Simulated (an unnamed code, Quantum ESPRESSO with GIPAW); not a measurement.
# How the field shapes the ¹⁷O line of SiO₂

SiO₂ in the orthorhombic space group Pcca. GIPAW with PBEsol, as programmed for Quantum ESPRESSO, gave the shielding tensors, after the atoms had been relaxed in the given cell. The field gradients at the nuclei come from a PBEsol calculation by the unnamed code on the same atoms. ¹⁷O has spin 5/2. Drawn is its central transition under fast spinning, to second order in the quadrupolar coupling, with 4.1 ppm of broadening; dotted lines mark the isotropic shifts.

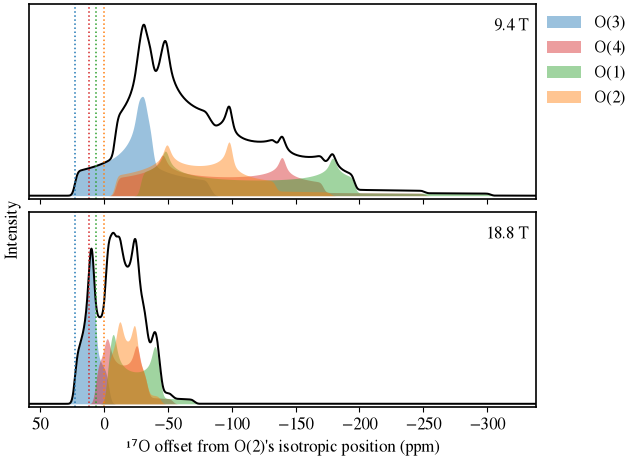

```
site                       neighbours  atoms in the computed cell  offset (ppm)  C_Q (MHz)     η
O(3)  the bridge Si–O–Si (angle 119°)                           4          22.7       4.31  0.92
O(4)  the bridge Si–O–Si (angle 130°)                           4          11.9       7.15  0.25
O(1)  the bridge Si–O–Si (angle 180°)                           4           6.3       7.78  0.11
O(2)  the bridge Si–O–Si (angle 127°)                           4           0.0       5.82  0.41
```

The steps and horns of the line aren't separate sites; they belong to crystallites turned differently against the field. In silica, couplings of ¹⁷O computed this way come out about a tenth above measured ones. The second-order effect pulls the line to the right of its isotropic position, the centre of gravity of O(1) by 123.9 ppm at 9.4 T and by 31.0 ppm at 18.8 T. In ppm it falls with the square of the field, so the width shrinks by the same factor, 4.0. O(1) has the larger coupling and therefore the broader line of the set. SiO₂ normally takes another structure (P3₁21).

Measured cost of this study's runs, whether or not they are used above (PBEsol, SiO2, 24 atoms, k-mesh 3×4×2), on shared hosts:

| program | run | cutoff | hardware | wall time |
| --- | --- | --- | --- | --- |
| unnamed code | SCF and fields at the nuclei | 420 eV | 4 threads of Arm Neoverse V2 | 4.9 s |

Each time is that of one step. Some steps read the files of earlier runs, which need not all be listed here.

[This study's Quantum ESPRESSO runs used a patched development version (8.0dev).]
